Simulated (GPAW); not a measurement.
# SnSe2: sheet polarisability

Aim: the sheet polarisability of SnSe2, with and without local fields.

Calculated with GPAW 26.7.0; PBE and many-body steps on it, plane waves.

## (1) The structure

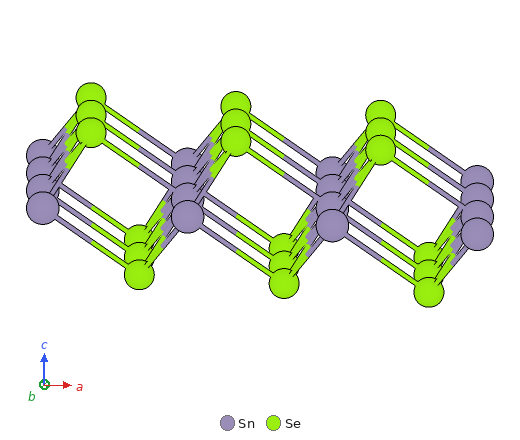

Start, viewed nearly edge on; tin purple, selenium green. 3×3×1 cells are drawn. Some periodic images of atoms are drawn too.

The cell holds 3 atoms: 1 Sn and 2 Se. Cell: a = 3.811 Å, b = 3.811 Å, c = 14.100 Å, α = 90.0°, β = 90.0°, γ = 120.0°. It derives from SnSe2. Vacuum lies along c.

Coordinates:

```xyz
3
Lattice="3.8110 0.0000 0.0000 -1.9055 3.3004 0.0000 0.0000 0.0000 14.1000" Properties=species:S:1:pos:R:3
Sn    0.0000    0.0000    7.0500
Se    0.0000    2.2003    8.5779
Se    1.9055    1.1001    5.5221
```

## (2) Empty states on the mesh, 15×15×1 mesh, 79 bands

This step: GPAW 26.7.0; DFT, PBE, plane waves, PAW.

The sums over transitions need many empty states on a uniform mesh; this step solves for them.

File run.py:

```python
import json
import numpy as np
from gpaw.mpi import world
from gpaw import GPAW

calc = GPAW('gs.gpw').fixed_density(kpts={'size': (15, 15, 1), 'gamma': True},
    nbands=92,
    convergence={'bands': 79},
    update_fermi_level=True,
    txt='nscf.txt')
calc.write('full.gpw', mode='all')
res = {}
kpts = calc.get_ibz_k_points()
res['kpts'] = kpts
res['eigenvalues'] = [calc.get_eigenvalues(kpt=k) for k in range(len(kpts))]
res['n_electrons'] = calc.get_number_of_electrons()

if world.rank == 0:
    with open('result.json', 'w') as f:
        json.dump(res, f, default=lambda x: x.tolist())
```

On the command line:

```sh
> mpirun -n 4 gpaw python run.py
```

Numbers of over 12 decimals in the logs are rounded to 6 here.

The program printed:

```text
Diagonalizing LCAO Hamiltonian
Converting LCAO to pw mode
convergence criteria:
- Maximum integral of absolute [eigenst]ate change: 4e-08 eV^2 / valence electron
maximum number of iterations: 100

SCF iterations
|iter     |     time |      energy | eigst |  dens |
|iter:   1|  |             | +3.82 |       |
|iter:   2|  |             | +2.52 |       |
|iter:   3|  |             | +1.48 |       |
[...]
|iter:  11|  |             | -6.48 |       |
|iter:  12|  |             | -7.10 |       |
|iter:  13|  |             | -7.61c|       |
SCF steps: 13
  __  _  _
 | _ |_)|_||  |
 |__||  | ||/\| - 26.7.0

Input parameters:
  mode=PW(ecut=450.000000),
  convergence={'bands': 79},
  gpts=array([20, 20, 70]),
  kpts=MonkhorstPack(size=(15, 15, 1), gamma=True),
  maxiter=100,
  nbands=92,
  occupations=Occupations(name='fermi-dirac', width=0.001, fixmagmom=False),
  parallel={},
  xc=XC(name='PBE')
# Writing to full.gpw (mode='all')
  [... matrices ...]

timing:  # [seconds]
  Total: 0.083  # ━━━━━━━━━━━━━━━━━━━━━━━━━━━━━━━━━━━━━━━━━━━━━━━━━━━━━━━━━━━
```

The job ended after 52 s (4 MPI ranks of Arm Neoverse V1, shared host; peak memory 0.98 GiB).

Numbers from this step:

| Item | Value |
| --- | --- |
| gap | 0.9952 eV |
| k of the valence top | 0.1333, 0, 0 |
| k of the conduction bottom | 0.4667, 0, 0 |
| least direct gap | 1.290 eV |
| k points computed | 27 |
| lowest point of the top converged band, above the valence top | 29.59 eV |

On this mesh the gap is 0.995 eV.

## (3) RPA response

The response function is computed on a frequency grid, with local fields up to the given cutoff.

This step: linear response, RPA, on PBE, plane waves, PAW.

File run.py:

```python
import json
import numpy as np
from gpaw.mpi import world
from gpaw.response.df import DielectricFunction

df = DielectricFunction('full.gpw',
    ecut=50,
    nbands=79,
    eta=0.2,
    frequencies={'type': 'nonlinear', 'domega0': 0.05, 'omega2': 10.0},
    intraband=False,
    truncation='2D',
    txt='df.txt')
res = {'optical': {}, 'eels': []}
for d in 'x':
    y0, y = df.get_polarizability(direction=d, xc='RPA', filename=None)
    res['optical'][d] = [y0.real, y0.imag, y.real, y.imag]
res['w'] = df.get_frequencies()
for q_c in [[0.0666666667, 0, 0], [0.2, 0, 0], [0.4666666667, 0, 0], [0.8, 0, 0], [1.2, 0, 0]]:
    res['eels'].append(df.get_eels_spectrum(q_c=q_c, xc='RPA', filename=None))

if world.rank == 0:
    with open('result.json', 'w') as f:
        json.dump(res, f, default=lambda x: x.tolist())
```

On the command line:

```sh
> mpirun -n 4 gpaw python run.py
```

The program printed:

```text
Using integrator: PointIntegrator
NonLinearFrequencyDescriptor(from 0.000 to 52.125 eV, 331 points)
Nonperiodic BCs:  [False False  True]
Using integrator: PointIntegrator
NonLinearFrequencyDescriptor(from 0.000 to 52.125 eV, 331 points)
Nonperiodic BCs:  [False False  True]

Calculating chi0 body with:
    Ground state adapter containing:
    Number of spins: 1
    Number of kpoints: 225
    Number of irreducible kpoints: 27
    Number of completely occupied states: 13
    Number of partially occupied states: 13
    Occupied states memory: 5.55419921875 M / cpu

    Linear response parametrization:
    q_c: [0.0, 0.0, 0.0]
    Number of frequency points: 331
    Planewave cutoff: 50.0
    Number of bands: 79
    Number of planewaves: 137
    Broadening (eta): 0.2
    comm.size: 4
    kncomm.size: 4
    blockcomm.size: 1

    Memory estimate of potentially large arrays:
        chi0_wGG: 94.795822 M / cpu
Integrating chi0 body.

Symmetries of q_c:
    Direct symmetries (Uq -> q): 12
    Indirect symmetries (TUq -> q): 0
In total 12 allowed symmetries.

  [... matrices ...]
27 groups of equivalent kpoints. 88.0% reduction.

Integral kind: spectral function

Calculating chi0 optical extensions with:
    Ground state adapter containing:
    Number of spins: 1
    Number of kpoints: 225
    Number of irreducible kpoints: 27
    Number of completely occupied states: 13
    Number of partially occupied states: 13
    Occupied states memory: 5.55419921875 M / cpu

    Linear response parametrization:
    Number of frequency points: 331
    Planewave cutoff: 50.0
    Number of bands: 79
    Number of planewaves: 137
    Broadening (eta): 0.2
Integrating chi0 head and wings.

Symmetries of q_c:
    Direct symmetries (Uq -> q): 12
    Indirect symmetries (TUq -> q): 0
In total 12 allowed symmetries.

  [... matrices ...]
27 groups of equivalent kpoints. 88.0% reduction.

Integral kind: spectral function wings

Calculating chi0 body with:
    Ground state adapter containing:
    Number of spins: 1
    Number of kpoints: 225
    Number of irreducible kpoints: 27
    Number of completely occupied states: 13
    Number of partially occupied states: 13
    Occupied states memory: 5.55419921875 M / cpu

    Linear response parametrization:
    q_c: [0.0666666667, 0.0, 0.0]
    Number of frequency points: 331
    Planewave cutoff: 50.0
    Number of bands: 79
    Number of planewaves: 135
    Broadening (eta): 0.2
    comm.size: 4
    kncomm.size: 4
    blockcomm.size: 1

    Memory estimate of potentially large arrays:
        chi0_wGG: 92.048264 M / cpu
Integrating chi0 body.

Symmetries of q_c:
    Direct symmetries (Uq -> q): 2
    Indirect symmetries (TUq -> q): 0
In total 2 allowed symmetries.

  [... matrices ...]
120 groups of equivalent kpoints. 46.666667% reduction.

Integral kind: spectral function

[... 4 further calls ...]
```

Wall time 74 s (4 MPI ranks); peak memory 2.2 GiB; 4.9 min of CPU time.

Numbers from this step:

```
static polarisability of the sheet (Å) : 4.231
the same without local fields          : 4.819
```

The static value is 4.23.

The Im polarisability of the sheet has structure finer than the step of the table below, so its rows give means over 2 eV, whole bins alone (the curve runs from 0 to 39.8 eV). Peaks (eV: height): xx, no local fields 3.8: 8.48, 4.6: 7.81; xx, local fields 3.8: 7.06, 4.6: 6.75.

RPA, broadening 0.2 eV. Im polarisability of the sheet against photon energy; means over each step:

| photon energy (eV) | xx, no local fields (Å) | xx, local fields (Å) |
| --- | --- | --- |
| 2 | 1.69 | 1.50 |
| 4 | 6.87 | 5.78 |
| 6 | 4.38 | 3.99 |
| 8 | 1.83 | 1.63 |
| 10 | 1.15 | 1.08 |
| 12 | 0.628 | 0.574 |
| 14 | 0.386 | 0.382 |
| 16 | 0.217 | 0.258 |
| 18 | 0.148 | 0.167 |
| 20 | 0.108 | 0.152 |
| 22 | 0.0793 | 0.128 |
| 24 | 0.0599 | 0.108 |
| 26 | 0.115 | 0.132 |
| 28 | 0.0740 | 0.119 |
| 30 | 0.0415 | 0.0983 |
| 32 | 0.0316 | 0.0783 |
| 34 | 0.0254 | 0.0339 |
| 36 | 0.0214 | 0.0214 |
| 38 | 0.0203 | 0.0190 |

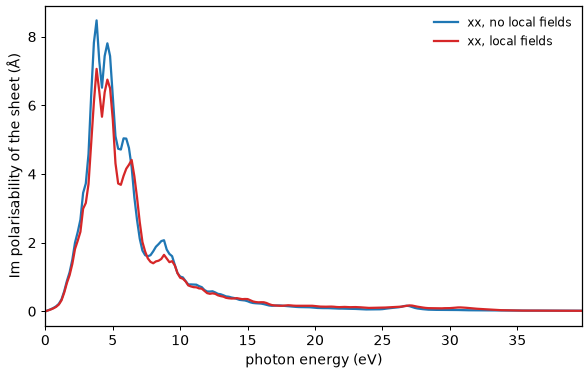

Im polarisability of the sheet against photon energy.

## (4) RPA response, local-field cutoff (15×15×1 mesh, 79 bands, screening to 15 eV, broadening 0.2 eV)

run.py: that of step 3 with these lines changed.

```diff
@@ -6,3 +6,3 @@
 df = DielectricFunction('full.gpw',
-    ecut=50,
+    ecut=15,
     nbands=79,
@@ -18,3 +18,3 @@
 res['w'] = df.get_frequencies()
-for q_c in [[0.0666666667, 0, 0], [0.2, 0, 0], [0.4666666667, 0, 0], [0.8, 0, 0], [1.2, 0, 0]]:
+for q_c in [[0.4666666667, 0, 0]]:
     res['eels'].append(df.get_eels_spectrum(q_c=q_c, xc='RPA', filename=None))
```

On the command line:

```sh
> mpirun -n 4 gpaw python run.py
```

The program printed:

```text
Using integrator: PointIntegrator
NonLinearFrequencyDescriptor(from 0.000 to 52.125 eV, 331 points)
Nonperiodic BCs:  [False False  True]
Using integrator: PointIntegrator
NonLinearFrequencyDescriptor(from 0.000 to 52.125 eV, 331 points)
Nonperiodic BCs:  [False False  True]

Calculating chi0 body with:
    Ground state adapter containing:
    Number of spins: 1
    Number of kpoints: 225
    Number of irreducible kpoints: 27
    Number of completely occupied states: 13
    Number of partially occupied states: 13
    Occupied states memory: 5.55419921875 M / cpu

    Linear response parametrization:
    q_c: [0.0, 0.0, 0.0]
    Number of frequency points: 331
    Planewave cutoff: 15.0
    Number of bands: 79
    Number of planewaves: 27
    Broadening (eta): 0.2
    comm.size: 4
    kncomm.size: 4
    blockcomm.size: 1

    Memory estimate of potentially large arrays:
        chi0_wGG: 3.681931 M / cpu
Integrating chi0 body.

Symmetries of q_c:
    Direct symmetries (Uq -> q): 12
    Indirect symmetries (TUq -> q): 0
In total 12 allowed symmetries.

  [... matrices ...]
27 groups of equivalent kpoints. 88.0% reduction.

Integral kind: spectral function

Calculating chi0 optical extensions with:
    Ground state adapter containing:
    Number of spins: 1
    Number of kpoints: 225
    Number of irreducible kpoints: 27
    Number of completely occupied states: 13
    Number of partially occupied states: 13
    Occupied states memory: 5.55419921875 M / cpu

    Linear response parametrization:
    Number of frequency points: 331
    Planewave cutoff: 15.0
    Number of bands: 79
    Number of planewaves: 27
    Broadening (eta): 0.2
Integrating chi0 head and wings.

Symmetries of q_c:
    Direct symmetries (Uq -> q): 12
    Indirect symmetries (TUq -> q): 0
In total 12 allowed symmetries.

  [... matrices ...]
27 groups of equivalent kpoints. 88.0% reduction.

Integral kind: spectral function wings

Calculating chi0 body with:
    Ground state adapter containing:
    Number of spins: 1
    Number of kpoints: 225
    Number of irreducible kpoints: 27
    Number of completely occupied states: 13
    Number of partially occupied states: 13
    Occupied states memory: 5.55419921875 M / cpu

    Linear response parametrization:
    q_c: [0.4666666667, 0.0, 0.0]
    Number of frequency points: 331
    Planewave cutoff: 15.0
    Number of bands: 79
    Number of planewaves: 24
    Broadening (eta): 0.2
    comm.size: 4
    kncomm.size: 4
    blockcomm.size: 1

    Memory estimate of potentially large arrays:
        chi0_wGG: 2.9091796875 M / cpu
Integrating chi0 body.

Symmetries of q_c:
    Direct symmetries (Uq -> q): 2
    Indirect symmetries (TUq -> q): 0
In total 2 allowed symmetries.

  [... matrices ...]
120 groups of equivalent kpoints. 46.666667% reduction.

Integral kind: spectral function
```

The job ended after 18 s (4 MPI ranks; peak memory 1.3 GiB).

Numbers from this step:

```
static polarisability of the sheet (Å) : 4.503
the same without local fields          : 4.819
```

The static value is 4.50.

## (5) RPA response, fewer bands (15×15×1 mesh, 15 bands, screening to 50 eV, broadening 0.2 eV)

run.py: that of step 4 with these lines changed.

```diff
@@ -6,4 +6,4 @@
 df = DielectricFunction('full.gpw',
-    ecut=15,
-    nbands=79,
+    ecut=50,
+    nbands=15,
     eta=0.2,
@@ -18,3 +18,3 @@
 res['w'] = df.get_frequencies()
-for q_c in [[0.4666666667, 0, 0]]:
+for q_c in []:
     res['eels'].append(df.get_eels_spectrum(q_c=q_c, xc='RPA', filename=None))
```

On the command line:

```sh
> mpirun -n 4 gpaw python run.py
```

The program printed:

```text
Using integrator: PointIntegrator
NonLinearFrequencyDescriptor(from 0.000 to 27.020 eV, 256 points)
Nonperiodic BCs:  [False False  True]
Using integrator: PointIntegrator
NonLinearFrequencyDescriptor(from 0.000 to 27.020 eV, 256 points)
Nonperiodic BCs:  [False False  True]

Calculating chi0 body with:
    Ground state adapter containing:
    Number of spins: 1
    Number of kpoints: 225
    Number of irreducible kpoints: 27
    Number of completely occupied states: 13
    Number of partially occupied states: 13
    Occupied states memory: 5.55419921875 M / cpu

    Linear response parametrization:
    q_c: [0.0, 0.0, 0.0]
    Number of frequency points: 256
    Planewave cutoff: 50.0
    Number of bands: 15
    Number of planewaves: 137
    Broadening (eta): 0.2
    comm.size: 4
    kncomm.size: 4
    blockcomm.size: 1

    Memory estimate of potentially large arrays:
        chi0_wGG: 73.31640625 M / cpu
Integrating chi0 body.

Symmetries of q_c:
    Direct symmetries (Uq -> q): 12
    Indirect symmetries (TUq -> q): 0
In total 12 allowed symmetries.

  [... matrices ...]
27 groups of equivalent kpoints. 88.0% reduction.

Integral kind: spectral function

Calculating chi0 optical extensions with:
    Ground state adapter containing:
    Number of spins: 1
    Number of kpoints: 225
    Number of irreducible kpoints: 27
    Number of completely occupied states: 13
    Number of partially occupied states: 13
    Occupied states memory: 5.55419921875 M / cpu

    Linear response parametrization:
    Number of frequency points: 256
    Planewave cutoff: 50.0
    Number of bands: 15
    Number of planewaves: 137
    Broadening (eta): 0.2
Integrating chi0 head and wings.

Symmetries of q_c:
    Direct symmetries (Uq -> q): 12
    Indirect symmetries (TUq -> q): 0
In total 12 allowed symmetries.

  [... matrices ...]
27 groups of equivalent kpoints. 88.0% reduction.

Integral kind: spectral function wings
```

Wall time 5.2 s (4 MPI ranks); peak memory 1.4 GiB; 20 s of CPU time.

This step gave:

```
static polarisability of the sheet (Å) : 3.424
the same without local fields          : 3.695
```

## (6) RPA response, scissors (15×15×1 mesh, 79 bands, screening to 50 eV, broadening 0.2 eV)

run.py: that of step 5 with these lines changed.

```diff
@@ -7,3 +7,3 @@
     ecut=50,
-    nbands=15,
+    nbands=79,
     eta=0.2,
@@ -12,2 +12,3 @@
     truncation='2D',
+    eshift=1.0,
     txt='df.txt')
```

On the command line:

```sh
> mpirun -n 4 gpaw python run.py
```

The program printed:

```text
Using integrator: PointIntegrator
NonLinearFrequencyDescriptor(from 0.000 to 52.125 eV, 331 points)
Nonperiodic BCs:  [False False  True]
Using integrator: PointIntegrator
NonLinearFrequencyDescriptor(from 0.000 to 52.125 eV, 331 points)
Nonperiodic BCs:  [False False  True]

Calculating chi0 body with:
    Ground state adapter containing:
    Number of spins: 1
    Number of kpoints: 225
    Number of irreducible kpoints: 27
    Number of completely occupied states: 13
    Number of partially occupied states: 13
    Occupied states memory: 5.55419921875 M / cpu

[...]
Number of spins: 1
    Number of kpoints: 225
    Number of irreducible kpoints: 27
    Number of completely occupied states: 13
    Number of partially occupied states: 13
    Occupied states memory: 5.55419921875 M / cpu

    Linear response parametrization:
    Number of frequency points: 331
    Planewave cutoff: 50.0
    Number of bands: 79
    Number of planewaves: 137
    Broadening (eta): 0.2
Integrating chi0 head and wings.

Symmetries of q_c:
    Direct symmetries (Uq -> q): 12
    Indirect symmetries (TUq -> q): 0
In total 12 allowed symmetries.

  [... matrices ...]
27 groups of equivalent kpoints. 88.0% reduction.

Integral kind: spectral function wings
```

It took 11 s on 4 MPI ranks; peak memory 1.9 GiB.

This step gave:

```yaml
static_polarisability_of_the_sheet_a: 3.437
the_same_without_local_fields: 3.880
```

The static value is 3.44.

## (7) RPA response, more bands than the file holds (15×15×1 mesh, 237 bands, screening to 30 eV, broadening 0.2 eV)

run.py: that of step 6 with these lines changed.

```diff
@@ -6,4 +6,4 @@
 df = DielectricFunction('full.gpw',
-    ecut=50,
-    nbands=79,
+    ecut=30,
+    nbands=237,
     eta=0.2,
@@ -12,3 +12,2 @@
     truncation='2D',
-    eshift=1.0,
     txt='df.txt')
```

On the command line:

```sh
> mpirun -n 4 gpaw python run.py
```

The program printed:

```text

--- the script ended with ---
AssertionError: (237, 92)
```

Elapsed: 12 s, on 4 MPI ranks; peak memory 0.63 GiB.

The run stopped with an error after 12 s.

The fault put into this input: more bands than the file holds.

## (8) The runs together

Times are wall times on 4 MPI ranks of Arm Neoverse V1, shared host, good to a factor of about two.

The polarisability of a sheet is α = (ε − 1) L / 4π, with L the height of the cell, and does not depend on L.

| run | static polarisability (Å) | without local fields | time |
| --- | --- | --- | --- |
| RPA response | 4.23 | 4.82 | 74 s |
| RPA response, local-field cutoff (15×15×1 mesh, 79 bands, screening to 15 eV, broadening 0.2 eV) | 4.50 | 4.82 | 18 s |
| RPA response, fewer bands (15×15×1 mesh, 15 bands, screening to 50 eV, broadening 0.2 eV) | 3.42 | 3.69 | 5.2 s |
| RPA response, scissors (15×15×1 mesh, 79 bands, screening to 50 eV, broadening 0.2 eV) | 3.44 | 3.88 | 11 s |

## (9) Results

```yaml
rpa_response: static polarisability (Å) 4.23
rpa_response_local_field_cutoff_15x15x1_mesh_79_bands_screening_to_15_ev_broadening_0p2_ev: static polarisability (Å) 4.50
rpa_response_fewer_bands_15x15x1_mesh_15_bands_screening_to_50_ev_broadening_0p2_ev: static polarisability (Å) 3.42
rpa_response_scissors_15x15x1_mesh_79_bands_screening_to_50_ev_broadening_0p2_ev: static polarisability (Å) 3.44
```

What this shows: In the optical limit the electronic static polarisability (Å) is 4.23, against 4.82 without local fields. RPA response, local-field cutoff (15×15×1 mesh, 79 bands, screening to 15 eV, broadening 0.2 eV): static polarisability (Å) = 4.50. RPA response, fewer bands (15×15×1 mesh, 15 bands, screening to 50 eV, broadening 0.2 eV): static polarisability (Å) = 3.42. RPA response, scissors (15×15×1 mesh, 79 bands, screening to 50 eV, broadening 0.2 eV): static polarisability (Å) = 3.44. ε(0) converges slowly with a Γ-centred mesh, and this one is not shown settled. Unless a shift is named, the levels are those of the density functional, and only a kernel with a long-range part can bind an exciton.

[Paths, hosts, dates, memory and timing lines, banners, echoed tables and standing remarks are left out of the program output.]

[Logs are printed without paths, hosts, clocks, repeated set-up lines and the standing remarks that a program may print on its own settings, such as how far it seeks lower states.]

[Runs of the session that timed out or met a known fault of the program may be left out.]

[Hosts, paths, dates, database ids (printed as entryN), source tags and the programs' standing remarks are cut or masked in the printed files.]
